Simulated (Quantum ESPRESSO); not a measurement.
Consider CdO (Monteponite, Fm-3m).

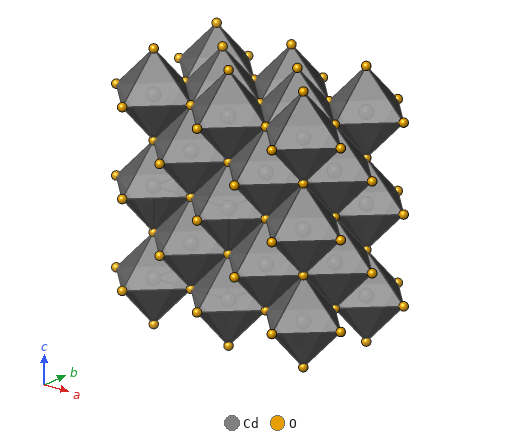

The structure (cadmium grey, oxygen orange). 2×1×2 conventional cells are drawn. Some periodic images of atoms are drawn too.

```
Cd O
1.0
     0.00000    2.34950    2.34950
     2.34950    0.00000    2.34950
     2.34950    2.34950    0.00000
Cd O
1 1
Direct
  0.00000 0.00000 0.00000
  0.50000 0.50000 0.50000
```

Absorber: atom 2, with 6 Cd at 2.35 Å (octahedral, site symmetry m-3m). Method: Quantum ESPRESSO XSpectra, PBE, excited-electron core hole (neutral cell), 12-atom cell with 5.8 Å between holes, 6×6×6 k points, dipole transitions, Lorentzian half width 0.3 eV up to 4 eV, rising linearly to 2.5 eV at 25 eV.

Predict the near-edge structure at the O K edge.

Main maxima up to 24 eV above the zero (height): 2.0 eV (2.06), 2.7 eV (2.09), 4.3 eV (1.97), 5.6 eV (1.94), 9.8 eV (0.91) and 22.3 eV (1.33). A K edge sees empty p states on the absorber. The total-energy difference is 537.49 eV. One term is added: -8.91 eV, since the hole is spin-paired here and a spin-polarised one costs that much less in the free atom (computed apart). The photon energy is then 528.58 eV. The functional leaves an error of a few eV in such absolute values.

The O K spectrum (energy from the energy zero of the input (xe0, at the border of filled and empty states); intensity scaled to a mean of 1 over the first 20 eV; the points at xe0, where the cut of filled states can leave a spike, are interpolated):

| E (eV) | intensity |
| --- | --- |
| -2.0 | 0.06 |
| -0.5 | 0.18 |
| 1.0 | 1.23 |
| 2.5 | 2.07 |
| 4.0 | 1.76 |
| 5.5 | 1.92 |
| 7.0 | 1.25 |
| 8.5 | 0.78 |
| 10.0 | 0.90 |
| 11.5 | 0.57 |
| 13.0 | 0.46 |
| 14.5 | 0.43 |
| 16.0 | 0.47 |
| 17.5 | 0.59 |
| 19.0 | 0.77 |
| 20.5 | 1.06 |
| 22.0 | 1.32 |
| 23.5 | 1.22 |
| 25.0 | 0.97 |
| 26.5 | 0.79 |
| 28.0 | 0.68 |
| 29.5 | 0.68 |
| 31.0 | 0.74 |

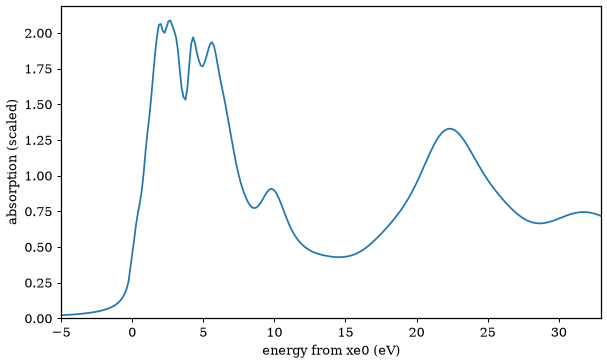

The O K edge.

The holes are only 5.8 Å apart, so the shape is probably not converged with cell size; no larger cell was run here. Lifetime broadening is put in by hand, and intensities beyond about 20 eV depend on it and on the partial waves. The structure is a published determination, not relaxed.

Run times and hardware (PBE, CdO, cutoff 50 Ry), on shared hosts:

| program | run | atoms | k-mesh | core hole | hardware | wall time |
| --- | --- | --- | --- | --- | --- | --- |
| Quantum ESPRESSO's pw.x | SCF | 2 | 10×10×10 | – | 4 MPI ranks of Arm Neoverse V2 | 6 s |
| Quantum ESPRESSO's pw.x | SCF | 12 | 5×5×5 | XCH | 4 MPI ranks of Arm Neoverse V2 | 2.6 min |
| Quantum ESPRESSO's xspectra.x | a stored spectrum broadened anew | 12 | 6×6×6 | XCH | 1 thread of Arm Neoverse V2 | 5.6 s |

Each time is that of one step. Some steps read the files of earlier runs, which need not all be listed here.

[Banner, clock and machine lines of the logs are left out without a mark of their own.]

[Logs are printed without paths, hosts, clocks, repeated set-up lines and the standing remarks that a program may print on its own settings, such as how far it seeks lower states.]

[Hosts, paths, dates, database ids (printed as entryN), source tags and the programs' standing remarks are cut or masked in the printed files.]

[Lists of maxima count a maximum above −3 eV only where it reaches 4 % of the highest in the window and stands out from its surroundings by 2 % of it (1.5 % where it reaches 55 %); shoulders and weaker maxima are passed over, and of the rest the first, up to two pre-edge ones and the few strongest are named.]

[This study's Quantum ESPRESSO runs used version 7.5.]
